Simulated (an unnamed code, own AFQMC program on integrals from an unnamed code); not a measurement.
**Se2+ (doublet): quantum Monte Carlo beside coupled cluster at distance Se1–Se2 = 2.279 Å, cc-pVDZ**

Aim: compute Se2+ (doublet) with auxiliary-field quantum Monte Carlo on the same integrals as coupled cluster, and set the energies side by side.

The runs use the unnamed code, Gaussian basis, and an in-house AFQMC program on its integrals; all values are calculated; cc-pVDZ, frozen cores.

The runs, in order: PBE (unrestricted); r2SCAN (unrestricted); PBE0 (unrestricted); B3LYP (unrestricted); wB97M-V (unrestricted); B2PLYP (unrestricted); CCSD(T) on UHF; CCSDT(Q) on UHF; Phaseless AFQMC, CISD trial on UHF; Phaseless AFQMC, CID trial on UHF; CCSD(T) on ROHF; CCSDT(Q) on ROHF; Phaseless AFQMC, CID trial on ROHF.

11 further runs of the same task are left out: 2 for a known fault of the program, 9 that didn't finish. Runs told in other sessions of the task aren't counted.

### 1 The system

The geometry derives from a PBE0/def2-TZVP stationary point (not a proven minimum). One bond is set to the value named and the two fragments are kept rigid. No spin-orbit coupling is included. The filled d shell of Se may be among the frozen orbitals whatever the setting's name suggests.

2 atoms, charge 1, spin multiplicity 2.

Atoms are counted from 1 here; the program's logs count them from 0.

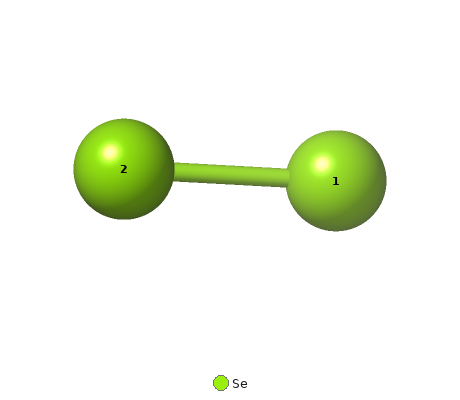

The structure; selenium green; atoms are numbered from 1 in the order of the file.

### 2 PBE (unrestricted)

Contents of in.yaml:

```yaml
crystal:
  periodic: [false, false, false]
  atoms:
    - {symbol: Se, position_ang: [0.000000, 0.000000, 0.000000]}
    - {symbol: Se, position_ang: [0.000000, 0.000000, 2.279000]}
basis:
  gaussian: {orbitals: cc-pVDZ}
total_charge: 1
magnetization: {spin_polarized: true, initial_magnetization: 1}
hamiltonian: {xc: {name: PBE}}
output: {orbitals: {seedname: orbitals}}
```

Started as:

```
> dft run in.yaml --threads 1 --pin off --events-out ev --progress --plain --max-ram 1382MiB
```

The program printed:

```text
Functional definition: PBE
  name "PBE"
  cite "Perdew, Burke & Ernzerhof, Phys. Rev. Lett. 77, 3865 (1996) doi:10.1103/PhysRevLett.77.3865"
  parent pbe
  parameter kappa = 0.804
  parameter beta = 0.06672455060314922
  exchange = pbe_x(kappa = kappa, mu = beta*pi^2/3)
  correlation = pbe_c(beta = beta)
658 factors; integrals over basis functions are off by at most 1.3e-3 eV
mean field evaluation 1: about -130668.5430 eV, gradient 1.0e1 eV
mean field evaluation 2: about -130668.6227 eV, gradient 9.9e0 eV
mean field evaluation 4: about -130669.1999 eV, gradient 2.3e0 eV
mean field evaluation 8: about -130669.2260 eV, gradient 1.5e0 eV
mean field evaluation 16: about -130668.5430 eV, gradient 1.0e1 eV
mean field evaluation 32: about -130669.2411 eV, gradient 7.6e-6 eV
mean field -130669.24113484 eV, -4802.0060409125 hartree, gradient 2.4e-5 eV, S^2 0.750953; 4 other end points of the search recorded, 0 dependent functions left out
reference -130669.24115719 eV, -4802.0060417341 hartree; 34, 33 occupied and 20, 21 virtual orbitals, 658 factors
Total energy: -130669.24115719 eV, -4802.0060417341 hartree
```

It took 1.7 s on 1 thread of Intel Xeon 6975P-C (Granite Rapids), shared host.

From the report: ⟨S²⟩ of the determinant 0.751 (pure doublet: 0.75).

### 3 r2SCAN (unrestricted)

in.yaml, as its differences from that of step 2:

```diff
@@ -9,3 +9,2 @@
 magnetization: {spin_polarized: true, initial_magnetization: 1}
-hamiltonian: {xc: {name: PBE}}
-output: {orbitals: {seedname: orbitals}}
+hamiltonian: {xc: {name: r2SCAN}}
```

Launched as before.

The program printed (excerpt; [...] marks lines left out):

```text
Functional definition: r2SCAN
  name "r2SCAN"
  cite "Furness, Kaplan, Ning, Perdew & Sun, J. Phys. Chem. Lett. 11, 8208 (2020) doi:10.1021/acs.jpclett.0c02405"
  cite "Furness, Kaplan, Ning, Perdew & Sun, J. Phys. Chem. Lett. 11, 9248 (2020) doi:10.1021/acs.jpclett.0c03077"
  parent r2scan
[...]
658 factors; integrals over basis functions are off by at most 1.3e-3 eV
[...]
mean field -130687.69308989 eV, -4802.6841377533 hartree, gradient 2.0e-5 eV, S^2 0.895964; 7 other end points of the search recorded, 0 dependent functions left out
reference -130687.69309675 eV, -4802.6841380054 hartree; 34, 33 occupied and 20, 21 virtual orbitals, 658 factors
Total energy: -130687.69309675 eV, -4802.6841380054 hartree
```

Run time: 6 s. Hardware: 1 thread of Intel Xeon 6975P-C (Granite Rapids), shared host.

From the report: ⟨S²⟩ of the determinant 0.896 (pure doublet: 0.75).

### 4 PBE0 (unrestricted)

in.yaml, as its differences from that of step 3:

```diff
@@ -9,2 +9,3 @@
 magnetization: {spin_polarized: true, initial_magnetization: 1}
-hamiltonian: {xc: {name: r2SCAN}}
+hamiltonian: {xc: {name: PBE0}}
+output: {orbitals: {seedname: orbitals}}
```

Launched as before.

The program printed (excerpt; [...] marks lines left out):

```text
Functional definition: PBE0
  name "PBE0"
  cite "Adamo & Barone, J. Chem. Phys. 110, 6158 (1999) doi:10.1063/1.478522"
  cite "Perdew, Burke & Ernzerhof, Phys. Rev. Lett. 77, 3865 (1996) doi:10.1103/PhysRevLett.77.3865"
  parent pbe
[...]
658 factors; integrals over basis functions are off by at most 1.3e-3 eV
[...]
mean field -130672.83751964 eV, -4802.1382056164 hartree, gradient 4.9e-6 eV, S^2 1.030869; 5 other end points of the search recorded, 0 dependent functions left out
reference -130672.83753647 eV, -4802.1382062346 hartree; 34, 33 occupied and 20, 21 virtual orbitals, 658 factors
Total energy: -130672.83753647 eV, -4802.1382062346 hartree
```

Wall time 3.1 s (1 thread of Intel Xeon 6975P-C (Granite Rapids), shared host).

From the report: ⟨S²⟩ of the determinant 1.031 (pure doublet: 0.75).

### 5 B3LYP (unrestricted)

in.yaml, as its differences from that of step 4:

```diff
@@ -9,3 +9,2 @@
 magnetization: {spin_polarized: true, initial_magnetization: 1}
-hamiltonian: {xc: {name: PBE0}}
-output: {orbitals: {seedname: orbitals}}
+hamiltonian: {xc: {name: B3LYP}}
```

Same command.

The program printed (excerpt; [...] marks lines left out):

```text
Functional definition: B3LYP
  name "B3LYP"
  cite "Stephens, Devlin, Chabalowski & Frisch, J. Phys. Chem. 98, 11623 (1994) doi:10.1021/j100096a001"
  cite "Becke, Phys. Rev. A 38, 3098 (1988) doi:10.1103/PhysRevA.38.3098"
  cite "Lee, Yang & Parr, Phys. Rev. B 37, 785 (1988) doi:10.1103/PhysRevB.37.785"
  cite "Vosko, Wilk & Nusair, Can. J. Phys. 58, 1200 (1980) doi:10.1139/p80-159"
[...]
658 factors; integrals over basis functions are off by at most 1.3e-3 eV
[...]
mean field -130690.37043760 eV, -4802.7825284671 hartree, gradient 9.5e-6 eV, S^2 0.783987; 6 other end points of the search recorded, 0 dependent functions left out
reference -130690.37060858 eV, -4802.7825347504 hartree; 34, 33 occupied and 20, 21 virtual orbitals, 658 factors
Total energy: -130690.37060858 eV, -4802.7825347504 hartree
```

It took 3.7 s on 1 thread of Intel Xeon 6975P-C (Granite Rapids), shared host.

From the report: ⟨S²⟩ of the determinant 0.784 (pure doublet: 0.75).

### 6 wB97M-V (unrestricted)

in.yaml, as its differences from that of step 5:

```diff
@@ -9,2 +9,3 @@
 magnetization: {spin_polarized: true, initial_magnetization: 1}
-hamiltonian: {xc: {name: B3LYP}}
+hamiltonian: {xc: {name: wB97M-V}}
+output: {orbitals: {seedname: orbitals}}
```

The command is unchanged.

The program printed (excerpt; [...] marks lines left out):

```text
Functional definition: wB97M-V
  name "wB97M-V"
  cite "Mardirossian & Head-Gordon, J. Chem. Phys. 144, 214110 (2016) doi:10.1063/1.4952647"
  cite "Becke, J. Chem. Phys. 107, 8554 (1997) doi:10.1063/1.475007"
  cite "Vydrov & Van Voorhis, J. Chem. Phys. 133, 244103 (2010) doi:10.1063/1.3521275"
  # Of w^i u^j: cxij and so on, Table III.
[...]
  gx(w, u) = 1 - cx + cx01*u + cx10*w
  gss(w, u) = css00 + css04*u^4 + css10*w + css20*w^2 + css43*w^4*u^3
  gos(w, u) = cos00 + cos10*w + (cos20 + cos21*u)*w^2 + (cos60 + cos61*u)*w^6
[...]
      + integral(e_c_pw_mod_opposite_spin*gos(b97_w_opposite, b97_u_opposite)) + vv10(b, c)
658 factors; integrals over basis functions are off by at most 1.3e-3 eV
134 factors; integrals over basis functions are off by at most 8.0e-6 eV
[...]
mean field -130680.92438569 eV, -4802.4353924623 hartree, gradient 2.3e-5 eV, S^2 1.167378; 5 other end points of the search recorded, 0 dependent functions left out
reference -130680.92441233 eV, -4802.4353934413 hartree; 34, 33 occupied and 20, 21 virtual orbitals, 658 factors
Total energy: -130680.92441233 eV, -4802.4353934413 hartree
```

It took 9.5 s on 1 thread of Intel Xeon 6975P-C (Granite Rapids), shared host; peak memory 0.29 GiB.

From the report: ⟨S²⟩ of the determinant 1.167 (pure doublet: 0.75).

### 7 B2PLYP (unrestricted)

in.yaml, as its differences from that of step 6:

```diff
@@ -9,3 +9,3 @@
 magnetization: {spin_polarized: true, initial_magnetization: 1}
-hamiltonian: {xc: {name: wB97M-V}}
-output: {orbitals: {seedname: orbitals}}
+hamiltonian: {xc: {name: B2PLYP}}
+correlation: {electrons: outside_noble_gas}
```

Same command.

The program printed (excerpt; [...] marks lines left out):

```text
Functional definition: B2PLYP
  name "B2PLYP"
  cite "Grimme, J. Chem. Phys. 124, 034108 (2006) doi:10.1063/1.2148954"
  cite "Becke, Phys. Rev. A 38, 3098 (1988) doi:10.1103/PhysRevA.38.3098"
  cite "Lee, Yang & Parr, Phys. Rev. B 37, 785 (1988) doi:10.1103/PhysRevB.37.785"
[...]
658 factors; integrals over basis functions are off by at most 1.3e-3 eV
[...]
mean field -130663.46798096 eV, -4801.7938814205 hartree, gradient 1.8e-6 eV, S^2 1.337217; 10 other end points of the search recorded, 0 dependent functions left out
28 core orbitals not correlated: weight in the atoms' cores, before any rotation towards them, 1.000 or more for the frozen orbitals, at most 0.000 for the correlated occupied ones
reference -130663.46808938 eV, -4801.7938854050 hartree; 6, 5 occupied and 20, 21 virtual orbitals, 658 factors
second order -6.83803503 eV of doubles, -0.00000000 eV of singles
Total energy: -130665.31435883 eV, -4801.8617345561 hartree
```

It took 6.5 s on 1 thread of Intel Xeon 6975P-C (Granite Rapids), shared host.

From the report: ⟨S²⟩ of the determinant 1.337 (pure doublet: 0.75). The determinant of B2PLYP (⟨S²⟩ 1.34) is far from a pure spin state, so its energy mixes those of several spin states; that is harmless only where they are near-degenerate.

### 8 CCSD(T) on UHF

in.yaml, as its differences from that of step 7:

```diff
@@ -9,3 +9,2 @@
 magnetization: {spin_polarized: true, initial_magnetization: 1}
-hamiltonian: {xc: {name: B2PLYP}}
-correlation: {electrons: outside_noble_gas}
+correlation: {method: ccsd_t, electrons: outside_noble_gas, hamiltonian_folder: ham}
```

The command is unchanged.

The program printed (excerpt; [...] marks lines left out):

```text
Functional definition: HF
  name "HF"
  cite "Fock, Z. Phys. 61, 126 (1930) doi:10.1007/BF01340294"
  parent pbe
[...]
658 factors; integrals over basis functions are off by at most 1.3e-3 eV
[...]
mean field -130596.28996308 eV, -4799.3251347985 hartree, gradient 3.0e-6 eV, S^2 1.579675; 18 other end points of the search recorded, 0 dependent functions left out
determinant -130596.28996308 eV, -4799.3251347985 hartree, with singles and doubles -130602.05569946 eV, -4799.5370217021 hartree
determinant -130595.25889754 eV, -4799.2872438387 hartree, with singles and doubles -130600.62393480 eV, -4799.4844053215 hartree
determinant -130593.43397834 eV, -4799.2201792950 hartree, with singles and doubles -130598.68398775 eV, -4799.4131135822 hartree
determinant -130593.41482681 eV, -4799.2194754894 hartree, with singles and doubles -130599.28913670 eV, -4799.4353523960 hartree
[...]
determinant -130592.87446727 eV, -4799.1996176426 hartree, with singles and doubles -130598.54347289 eV, -4799.4079497566 hartree
determinant -130595.29747937 eV, -4799.2886616947 hartree, with singles and doubles -130602.13468924 eV, -4799.5399245231 hartree
determinant -130595.20641093 eV, -4799.2853149915 hartree, with singles and doubles -130602.14332407 eV, -4799.5402418475 hartree
28 core orbitals not correlated: weight in the atoms' cores, before any rotation towards them, 1.000 or more for the frozen orbitals, at most 0.000 for the correlated occupied ones
reference -130596.28996308 eV, -4799.3251347985 hartree; 6, 5 occupied and 20, 21 virtual orbitals, 658 factors
second order -4.68275235 eV of doubles, -0.00000000 eV of singles
cycle   1  -5.76952844 eV  change   -3.8e-3 eV  update   1.1e-2
[...]
cycle  12  -5.83134517 eV  change   -2.6e-6 eV  update   8.4e-6
perturbative correction -0.33741777 eV, -0.0123998745 hartree
Total energy: -130602.45872603 eV, -4799.5518326556 hartree
```

It took 19 s on 1 thread of Intel Xeon 6975P-C (Granite Rapids), shared host.

From the report: ⟨S²⟩ of the determinant 1.580 (pure doublet: 0.75); correlation -6.1688 eV; T1 0.090; largest double amplitude 0.22. The determinant of CCSD(T) (⟨S²⟩ 1.58) is far from a pure spin state, so its energy mixes those of several spin states; high orders of coupled cluster remove much of that, low ones don't.

This run also writes the integrals to the folder ham.

### 9 CCSDT(Q) on UHF

in.yaml, as its differences from that of step 8:

```diff
@@ -9,2 +9,2 @@
 magnetization: {spin_polarized: true, initial_magnetization: 1}
-correlation: {method: ccsd_t, electrons: outside_noble_gas, hamiltonian_folder: ham}
+correlation: {method: ccsdt_q, electrons: outside_noble_gas}
```

The command is unchanged.

The program printed (excerpt; [...] marks lines left out):

```text
Functional definition: HF
  name "HF"
  cite "Fock, Z. Phys. 61, 126 (1930) doi:10.1007/BF01340294"
  parent pbe
[...]
1061 factors; integrals over basis functions are off by at most 9.5e-8 eV
[...]
mean field -130596.29008480 eV, -4799.3251392717 hartree, gradient 1.7e-6 eV, S^2 1.579670; 20 other end points of the search recorded, 0 dependent functions left out
determinant -130596.29008480 eV, -4799.3251392717 hartree, with singles and doubles -130602.05581046 eV, -4799.5370257813 hartree
determinant -130595.25902021 eV, -4799.2872483466 hartree, with singles and doubles -130600.62404568 eV, -4799.4844093962 hartree
determinant -130593.43408577 eV, -4799.2201832431 hartree, with singles and doubles -130598.68408521 eV, -4799.4131171641 hartree
determinant -130593.41494553 eV, -4799.2194798522 hartree, with singles and doubles -130599.28925839 eV, -4799.4353568681 hartree
[...]
determinant -130592.87461037 eV, -4799.1996229014 hartree, with singles and doubles -130598.54360336 eV, -4799.4079545513 hartree
determinant -130595.29761261 eV, -4799.2886665913 hartree, with singles and doubles -130602.13479103 eV, -4799.5399282640 hartree
determinant -130595.20655617 eV, -4799.2853203290 hartree, with singles and doubles -130602.14342625 eV, -4799.5402456024 hartree
28 core orbitals not correlated: weight in the atoms' cores, before any rotation towards them, 1.000 or more for the frozen orbitals, at most 0.000 for the correlated occupied ones
reference -130596.29008480 eV, -4799.3251392717 hartree; 6, 5 occupied and 20, 21 virtual orbitals, 1061 factors
second order -4.68274861 eV of doubles, -0.00000000 eV of singles
cycle   1  -5.19629236 eV  change   -5.1e-1 eV  update   1.1e-1
[...]
cycle  31  -6.28694173 eV  change    1.0e-6 eV  update   1.8e-7
perturbative correction -0.08147041 eV, -0.0029939824 hartree
Total energy: -130602.65849695 eV, -4799.5591741014 hartree
```

Wall time 29 s (1 thread of Intel Xeon 6975P-C (Granite Rapids), shared host).

From the report: ⟨S²⟩ of the determinant 1.580 (pure doublet: 0.75); correlation -6.3684 eV; T1 0.118; largest double amplitude 0.35. The determinant of CCSDT(Q) (⟨S²⟩ 1.58) is far from a pure spin state, so its energy mixes those of several spin states; high orders of coupled cluster remove much of that, low ones don't.

### 10 Phaseless AFQMC, CISD trial on UHF

It reads the integrals that the CCSD(T) run on this determinant wrote.

Started as:

```
> afqmc ham --method phaseless --trial cisd --walkers 60 --populations 1 --least-time 40 --time-step 0.005 --steps-per-block 50 --equilibration-blocks 28 --max-blocks 300 --target-error 0.0004 --factor-cut 1e-05 --start spin_pure --seed 6301 --release-times 0.24,0.51,0.99,1.62,2.4 --release-step 0.03 --release-every 4 --taylor-order 6
```

The program printed:

```text
orbitals 26  electrons 6 5  factors 187 of 658
reference energy -4799.32513480 Eh
CCSD correlation -0.21429779 Eh in 16 cycles, weight of the determinant in the CISD state 0.6910
energy of the start -4799.493452 Eh
 block  time / (1/Eh)  mean weight  energy / Eh
     1     0.250  1.0005  -4799.509852
     2     0.500  1.0009  -4799.521132
     3     0.750  1.0011  -4799.533122
     4     1.000  0.9983  -4799.541222
     5     1.250  1.0006  -4799.544077
     6     1.500  1.0005  -4799.548871
     7     1.750  0.9991  -4799.547585
     8     2.000  1.0008  -4799.545767
     9     2.250  1.0005  -4799.544791
    10     2.500  1.0000  -4799.546118
    17     4.250  1.0000  -4799.562082
    25     6.250  0.9998  -4799.555059
    33     8.250  0.9996  -4799.557698
    41    10.250  1.0012  -4799.556858
    49    12.250  0.9993  -4799.558822
    57    14.250  1.0025  -4799.551163
    65    16.250  1.0014  -4799.576292
    73    18.250  0.9982  -4799.553748
    81    20.250  1.0008  -4799.545978
    89    22.250  0.9991  -4799.564434
    97    24.250  0.9986  -4799.563837
   105    26.250  0.9997  -4799.549105
   113    28.250  1.0002  -4799.564708
   121    30.250  0.9965  -4799.574096
   129    32.250  0.9990  -4799.552569
   137    34.250  1.0006  -4799.572793
   145    36.250  1.0004  -4799.558489
   153    38.250  1.0005  -4799.554698
   161    40.250  1.0018  -4799.551064
   169    42.250  0.9986  -4799.556670
   177    44.250  1.0005  -4799.553433
   185    46.250  1.0006  -4799.559252
   193    48.250  0.9989  -4799.577156
   201    50.250  1.0012  -4799.554103
   209    52.250  1.0008  -4799.554400
   217    54.250  0.9991  -4799.535895
   225    56.250  0.9998  -4799.556968
   233    58.250  1.0004  -4799.564526
   241    60.250  1.0002  -4799.561181
   249    62.250  0.9992  -4799.551359
   257    64.250  1.0010  -4799.566547
   265    66.250  1.0005  -4799.563057
   273    68.250  1.0007  -4799.568117
   281    70.250  1.0016  -4799.557833
   289    72.250  0.9981  -4799.558890
   297    74.250  1.0002  -4799.535504
   305    76.250  1.0000  -4799.557445
   313    78.250  0.9991  -4799.547205
   321    80.250  1.0009  -4799.544565
blocks merged  error / Eh  count
     1  0.000628  300
     2  0.000804  150
     4  0.001032  75
     8  0.001285  37
    16  0.001559  18
    32  0.001838  9
released: time / (1/Eh)  energy / Eh  error  mean overlap
  0.24  -4799.557224  0.001090  0.9930
  0.51  -4799.557565  0.001109  0.9932
  0.99  -4799.556004  0.001220  1.0017
  1.62  -4799.555455  0.001367  1.0159
  2.40  -4799.557370  0.001378  1.0084
energy -4799.557586 +/- 0.001559 Eh
```

Hardware: 1 thread of Intel Xeon 6975P-C (Granite Rapids), shared host.

Energy -130602.6153 ± 0.0424 eV. The run doesn't count as converged. Caveats: constraint bias not in the error; error above the target.

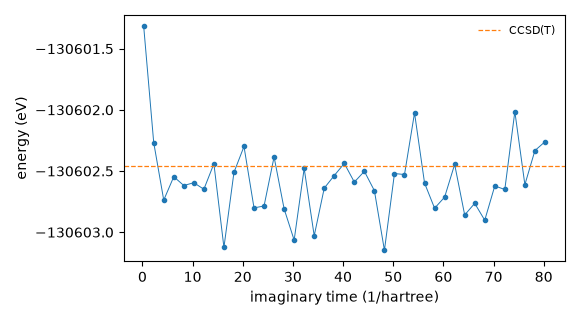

Block energies along the walk.

### 11 Phaseless AFQMC, CID trial on UHF (settings varied)

It reads the integrals that the CCSD(T) run on this determinant wrote.

Started as:

```
> afqmc ham --method phaseless --trial cid --walkers 40 --populations 1 --least-time 40 --time-step 0.005 --steps-per-block 50 --equilibration-blocks 40 --max-blocks 160 --target-error 0.0008 --factor-cut 1e-05 --start spin_pure --seed 6909 --taylor-order 4
```

The program printed:

```text
orbitals 26  electrons 6 5  factors 187 of 658
reference energy -4799.32513480 Eh
CCSD correlation -0.21429779 Eh in 16 cycles, weight of the determinant in the CISD state 0.6910
energy of the start -4799.591492 Eh
 block  time / (1/Eh)  mean weight  energy / Eh
     1     0.250  1.0012  -4799.578032
     2     0.500  0.9992  -4799.572773
     3     0.750  0.9997  -4799.565112
     4     1.000  1.0002  -4799.562518
     5     1.250  1.0013  -4799.558325
     6     1.500  0.9993  -4799.567329
     7     1.750  1.0014  -4799.562375
     8     2.000  1.0002  -4799.563685
     9     2.250  1.0039  -4799.560921
    10     2.500  1.0005  -4799.565550
    11     2.750  1.0009  -4799.564601
    16     4.000  0.9994  -4799.556086
    21     5.250  0.9984  -4799.547749
    26     6.500  1.0003  -4799.554999
    31     7.750  1.0005  -4799.572480
    36     9.000  1.0006  -4799.549931
    41    10.250  1.0010  -4799.562368
    46    11.500  0.9987  -4799.564855
    51    12.750  0.9988  -4799.568462
    56    14.000  1.0019  -4799.565073
    61    15.250  0.9994  -4799.576178
    66    16.500  1.0003  -4799.554350
    71    17.750  0.9988  -4799.568375
    76    19.000  1.0000  -4799.564690
    81    20.250  1.0008  -4799.561198
    86    21.500  0.9984  -4799.576544
    91    22.750  0.9962  -4799.567940
    96    24.000  1.0003  -4799.565052
   101    25.250  1.0001  -4799.572348
   106    26.500  0.9958  -4799.553811
   111    27.750  0.9980  -4799.555898
   116    29.000  0.9989  -4799.571940
   121    30.250  0.9998  -4799.567543
   126    31.500  1.0018  -4799.577965
   131    32.750  0.9999  -4799.580807
   136    34.000  1.0017  -4799.562727
   141    35.250  1.0001  -4799.577684
   146    36.500  1.0005  -4799.565018
   151    37.750  0.9995  -4799.557237
   156    39.000  0.9993  -4799.621030
   161    40.250  1.0004  -4799.587425
   166    41.500  1.0003  -4799.573021
   171    42.750  1.0020  -4799.566618
   176    44.000  0.9980  -4799.559650
   181    45.250  1.0029  -4799.563619
   186    46.500  1.0029  -4799.559360
   191    47.750  0.9960  -4799.556006
   196    49.000  0.9978  -4799.569126
blocks merged  error / Eh  count
     1  0.000869  160
     2  0.001067  80
     4  0.001315  40
     8  0.001385  20
    16  0.001624  10
energy -4799.566644 +/- 0.001385 Eh
```

Hardware: 1 thread of Intel Xeon 6975P-C (Granite Rapids), shared host.

Energy -130602.8618 ± 0.0377 eV. Caveats: constraint bias not in the error; error above the target.

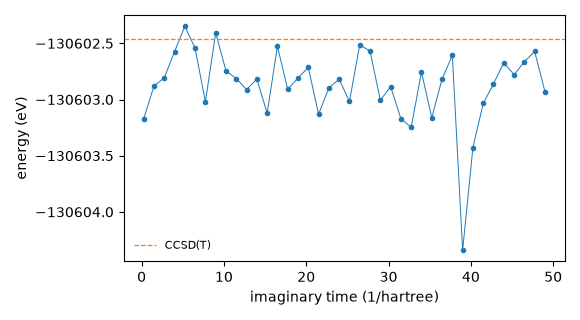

Block energies along the walk.

(Part 1 of 2 ends here.)
